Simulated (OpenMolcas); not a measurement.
# Gd²⁺ among point charges: CASSCF levels and susceptibility, part 2 of 2

Aim: the splitting of the states of Gd²⁺ in the field of 8 point charges, its lowest levels with spin-orbit coupling and its magnetic susceptibility.

OpenMolcas 26.06; ANO-RCC-VTZP, DKH2, active space 8 electrons in 7 orbitals (4f), orbitals: highest spin of each parity. Surroundings: 8 point charges of -0.5 e arranged as a square antiprism (D4d), 2.46 Å from the ion. Earlier steps stand in the parts before.

### Step 7. State interaction with spin-orbit coupling

a.inp

```
&RASSI
NrOfJobIphs=3 7 77 45
1 2 3 4 5 6 7
1 2 3 4 5 6 7 8 9 10 11 12 13 14 15 16 17 18 19 20 21 22 23 24 25 26 27
28 29 30 31 32 33 34 35 36 37 38 39 40 41 42 43 44 45 46 47 48 49 50 51
52 53 54 55 56 57 58 59 60 61 62 63 64 65 66 67 68 69 70 71 72 73 74 75
76 77
1 2 3 4 5 6 7 8 9 10 11 12 13 14 15 16 17 18 19 20 21 22 23 24 25 26 27
28 29 30 31 32 33 34 35 36 37 38 39 40 41 42 43 44 45
IphNames
JOB001
JOB002
JOB003
EJob
SpinOrbit
DIPRint=1.0
SOCoupling=1000.0
Subsets=2
Property=9
'ANGMOM' 1 'ANGMOM' 2 'ANGMOM' 3 'MLTPL  1' 1 'MLTPL  1' 2 'MLTPL  1' 3
'AMFI' 1 'AMFI' 2 'AMFI' 3
SOProperty=3
'ANGMOM' 1 'ANGMOM' 2 'ANGMOM' 3
```

The program printed:

```text
SPIN-FREE ENERGIES:
  (Shifted by EMIN (a.u.) =     -11262.6665304549)

 SF State       Relative EMIN(au)   Rel lowest level(eV)    D:o, cm**(-1)      L_eff

     1             0.0000000000        0.0000000000              0.0000         3.0
     2             0.0003209427        0.0087332962             70.4388         3.0
     3             0.0003209427        0.0087332962             70.4388         3.0
     4             0.0015577653        0.0423889544            341.8900         3.0
     5             0.0015577653        0.0423889544            341.8900         3.0
     6             0.0015933463        0.0433571604            349.6991         3.0
     7             0.0015933467        0.0433571730            349.6992         3.0
     8             0.1057865264        2.8785980290          23217.4589         2.0
     9             0.1059026283        2.8817573227          23242.9403         2.0
    10             0.1059026283        2.8817573227          23242.9403         2.0
    11             0.1063187990        2.8930819050          23334.2792         2.0
    12             0.1063187990        2.8930819050          23334.2792         2.0
    13             0.1211109467        3.2955967500          26580.7804         8.0
    14             0.1211109467        3.2955967500          26580.7804         8.0
    15             0.1211311767        3.2961472352          26585.2203         8.0
    16             0.1211311767        3.2961472352          26585.2203         8.0
    17             0.1212619148        3.2997048018          26613.9141         8.0
    18             0.1212636884        3.2997530614          26614.3033         8.0
    19             0.1213498630        3.3020979922          26633.2164         8.0
    20             0.1213498630        3.3020979922          26633.2164         8.0
    21             0.1214209005        3.3040310208          26648.8074         8.0
    22             0.1214209005        3.3040310208          26648.8074         8.0
    23             0.1215557154        3.3076995227          26678.3958         8.0
    24             0.1215557154        3.3076995227          26678.3958         8.0
    25             0.1216413427        3.3100295609          26697.1889         8.0
    26             0.1216413427        3.3100295609          26697.1889         8.0
    27             0.1216699328        3.3108075367          26703.4637         8.0
    28             0.1220763872        3.3218677223          26792.6701         8.0
    29             0.1220763884        3.3218677557          26792.6703         8.0
    30             0.1265138681        3.4426177296          27766.5846         4.0
    31             0.1266265628        3.4456843106          27791.3182         4.0
    32             0.1266265628        3.4456843106          27791.3182         4.0
    33             0.1268879227        3.4527962751          27848.6801         4.0
    34             0.1268879227        3.4527962751          27848.6801         4.0
    35             0.1271222198        3.4591718233          27900.1023         4.0
    36             0.1271222198        3.4591718233          27900.1023         4.0
    37             0.1271603315        3.4602088943          27908.4669         4.0
    38             0.1271622234        3.4602603765          27908.8821         4.0
    39             0.1463904880        3.9834881106          32128.9984         5.0
    40             0.1464457690        3.9849923850          32141.1312         5.0
Eigenvalues of complex Hamiltonian:
   -----------------------------------
  (Shifted by EMIN (a.u.) =     -11262.6665304549)

 SO State       Relative EMIN(au)   Rel lowest level(eV)    D:o, cm**(-1)     J-value

     1            -0.0131642348        0.0000000000              0.0000         6.0
     2            -0.0130953517        0.0018744035             15.1181         5.9
     3            -0.0130953517        0.0018744035             15.1181         5.9
     4            -0.0128919598        0.0074089795             59.7574         5.7
     5            -0.0128919597        0.0074089828             59.7575         5.7
     6            -0.0125696584        0.0161792479            130.4944         5.3
     7            -0.0125696584        0.0161792479            130.4944         5.3
     8            -0.0121802969        0.0267743139            215.9494         4.6
     9            -0.0121802967        0.0267743203            215.9495         4.6
    10            -0.0118791094        0.0349700444            282.0524         2.0
    11            -0.0118791094        0.0349700444            282.0524         2.0
    12            -0.0118661227        0.0353234288            284.9027         3.7
    13            -0.0118661227        0.0353234288            284.9027         3.7
    14            -0.0053042781        0.2138803176           1725.0611         5.0
    15            -0.0052903186        0.2142601756           1728.1249         4.9
    16            -0.0052903186        0.2142601756           1728.1249         4.9
    17            -0.0052631044        0.2150007099           1734.0977         4.6
    18            -0.0052631043        0.2150007145           1734.0977         4.6
    19            -0.0052475386        0.2154242773           1737.5140         4.1
    20            -0.0052475386        0.2154242773           1737.5140         4.1
    21            -0.0051715064        0.2174932183           1754.2011         3.3
    22            -0.0051715025        0.2174933247           1754.2020         3.3
    23            -0.0045283721        0.2349937963           1895.3528         1.8
    24            -0.0045283721        0.2349937963           1895.3528         1.8
    25            -0.0001579788        0.3539182562           2854.5432         2.8
    26            -0.0001579788        0.3539182562           2854.5432         2.8
    27            -0.0001270422        0.3547600836           2861.3330         3.5
    28            -0.0001270421        0.3547600853           2861.3331         3.5
    29             0.0001243559        0.3616009753           2916.5086         3.9
    30             0.0001243559        0.3616009753           2916.5086         3.9
    31             0.0002571958        0.3652157321           2945.6635         4.0
    32             0.0003597947        0.3680075892           2968.1814         1.6
    33             0.0003598000        0.3680077347           2968.1826         1.6
    34             0.0039648383        0.4661058235           3759.3970         2.3
    35             0.0039648383        0.4661058232           3759.3970         2.3
    36             0.0041451943        0.4710135608           3798.9806         1.4
    37             0.0041451943        0.4710135608           3798.9806         1.4
    38             0.0042224941        0.4731169960           3815.9459         2.8
    39             0.0042224941        0.4731169960           3815.9459         2.8
    40             0.0043497193        0.4765789709           3843.8686         3.0
    41             0.0070170008        0.5491593972           4429.2692         1.1
Weights of the five most important spin-orbit-free states for each spin-orbit state.

 SO State  Total energy (au)           Spin-free states, spin, and weights
 -------------------------------------------------------------------------------------------------------
    1        -0.013164       1 3.0  0.4413    3 3.0  0.2350    2 3.0  0.2350    6 3.0  0.0313    7 3.0  0.0313
    2        -0.013095       1 3.0  0.3967    3 3.0  0.2774    2 3.0  0.2019    6 3.0  0.0471    7 3.0  0.0471
    3        -0.013095       1 3.0  0.3967    2 3.0  0.2774    3 3.0  0.2019    6 3.0  0.0471    7 3.0  0.0471
    4        -0.012892       1 3.0  0.2750    2 3.0  0.2449    3 3.0  0.2449    6 3.0  0.1896    4 3.0  0.0105
    5        -0.012892       1 3.0  0.2750    2 3.0  0.2449    3 3.0  0.2449    7 3.0  0.1896    5 3.0  0.0105
    6        -0.012570       3 3.0  0.2243    2 3.0  0.2243    7 3.0  0.1710    6 3.0  0.1710    1 3.0  0.1168
    7        -0.012570       2 3.0  0.2243    3 3.0  0.2243    7 3.0  0.1710    6 3.0  0.1710    1 3.0  0.1168
    8        -0.012180       7 3.0  0.2514    6 3.0  0.2514    2 3.0  0.1389    3 3.0  0.1389    5 3.0  0.0974
    9        -0.012180       6 3.0  0.2514    7 3.0  0.2514    2 3.0  0.1389    3 3.0  0.1389    4 3.0  0.0974
   10        -0.011879       5 3.0  0.4877    4 3.0  0.4877   37 2.0  0.0123   38 2.0  0.0123   41 2.0  0.0000
   11        -0.011879       4 3.0  0.4877    5 3.0  0.4877   37 2.0  0.0123   38 2.0  0.0123   40 2.0  0.0000
   12        -0.011866       4 3.0  0.2448    5 3.0  0.2448    6 3.0  0.2429    7 3.0  0.2429   35 2.0  0.0082
```

These steps: 2.4 min of run time, 1 thread of Arm Neoverse N1, shared host.

States without spin-orbit coupling:

```csv
state,degeneracy,E (cm-1),free-ion L (%)
septet,1,0,F (100)
septet,2,70,F (100)
septet,2,342,F (100)
septet,2,350,F (100)
quintet,1,23217,D (100)
quintet,2,23243,D (100)
quintet,2,23334,D (100)
quintet,2,26581,L (100)
quintet,2,26585,L (100)
quintet,2,26614,L (100)
quintet,2,26633,L (100)
quintet,2,26649,L (100)
quintet,2,26678,L (100)
quintet,2,26697,L (100)
quintet,1,26703,L (100)
quintet,2,26793,L (100)
quintet,1,27767,G (100)
quintet,2,27791,G (100)
quintet,2,27849,G (100)
quintet,2,27900,G (100)
quintet,2,27909,G (100)
quintet,1,32129,H (100)
quintet,2,32141,H (100)
quintet,2,32149,H (100)
```

With spin-orbit coupling:

```tsv
E (cm-1)	Degeneracy	2S+1	J	abs mJ (%)	g
0.0	1	7	6.00	0 (100)	
15.1	2	7	6.00	1 (100)	0.00 0.00 3.13
59.8	2	7	5.99	2 (100)	0.00 0.00 6.22
130.5	2	7	5.99	3 (100)	0.00 0.00 9.24
215.9	2	7	6.00	4 (100)	0.00 0.00 12.14
282.1	2	7	6.00	6 (100)	0.00 0.00 17.96
284.9	2	7	6.00	5 (100)	0.00 0.00 14.97
1725	1	7	4.99	0 (100)	
1728	2	7	4.99	1 (100)	0.00 0.00 3.12
1734	2	7	5.00	2 (100)	0.00 0.00 6.14
1738	2	7	5.00	3 (100)	0.00 0.00 9.05
1754	2	7	5.00	4 (100)	0.00 0.00 12.04
1895	2	7	5.00	5 (100)	0.00 0.00 14.98
2855	2	7	3.99	3 (100)	0.00 0.00 9.21
2861	2	7	4.00	2 (100)	0.00 0.00 5.99
2917	2	7	4.00	1 (100)	0.00 0.00 2.83
2946	1	7	3.99	0 (100)	
2968	2	7	4.01	4 (100)	0.00 0.00 11.75
3759	2	7	2.97	2 (100)	0.00 0.00 6.53
3799	2	7	3.03	3 (100)	0.00 0.00 8.44
3816	2	7	2.99	1 (100)	0.00 0.00 2.77
3844	1	7	3.01	0 (100)	
4429	2	7	2.05	2 (100)	0.00 0.00 5.08
4455	1	7	1.98	0 (100)
```

The table of states holds 24 of 69 computed; the rest, higher up, is left out. Principal g values are given for doublets only; a zero marks a field direction without first-order Zeeman splitting.

Powder χT (cm³ K/mol): 2.18 at 2 K, 5.26 at 5 K, 8.23 at 10 K, 9.97 at 20 K, 11.10 at 50 K, 11.51 at 100 K, 11.65 at 150 K, 11.71 at 200 K, 11.75 at 250 K, 11.77 at 300 K.

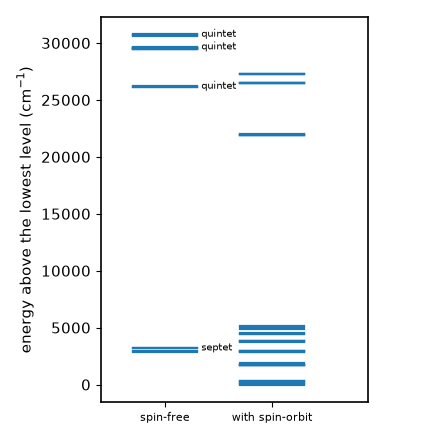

The states in the field without (left) and with (right) spin-orbit coupling.

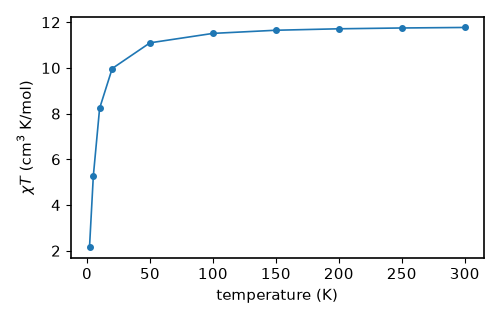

χT against temperature.

Stevens parameters of the J = 6 multiplet, 285 cm⁻¹ wide (cm⁻¹): B20 = 2.772e+00, B40 = -8.341e-03, B60 = -2.072e-05.

Orbitals of the lowest block (energies include the constant potential of the surroundings):

```csv
shell,space,energy (hartree),mean occupation,⟨r²⟩ (bohr²)
1s,inactive,-1852.6684,2.000,0.000621
2s,inactive,-309.9149,2.000,0.0102
2p,inactive,-276.1504,6.000,0.00822
3s,inactive,-70.0280,2.000,0.0677
3p,inactive,-59.2835,6.000,0.0679
3d,inactive,-44.7952,10.000,0.0573
4s,inactive,-14.4212,2.000,0.347
4p,inactive,-10.7768,6.000,0.391
4d,inactive,-5.5589,10.000,0.478
4f,RAS2,,8.000,0.997
5s,inactive,-1.6953,2.000,2.15
5p,inactive,-0.7364,6.000,2.94
```

### Step 8. Results

What follows sums up all 2 parts.

| quantity | value |
| --- | --- |
| method | CASSCF |
| spin-free ground state | septet, 1-fold in its orbital part |
| first state of the same spin within the active space | septet at 70.4 cm⁻¹ |
| lowest level | 1-fold |
| next level | 15.1 cm⁻¹ |
| χT at 300 K | 11.77 cm³ K/mol |
| effective moment at 300 K | 9.70 μB |

What this shows: The spin-free ground state (septet) comes to 100 % from free-ion F terms and keeps the highest spin of the shell. The quintets, triplets, singlets rest on orbitals optimised for another spin in at least one step, which raises them against the optimised states. Not all states of the active space went into the spin-orbit step. The free ion's ground configuration, as NIST lists it, lies outside this active space, so the lowest level here need not be the ground level. High states of lower spin are left out of the spin-orbit mixing, and CASSCF puts spin-flip levels too high. Point charges carry no covalency, so the field is a model and not that of real ligands.
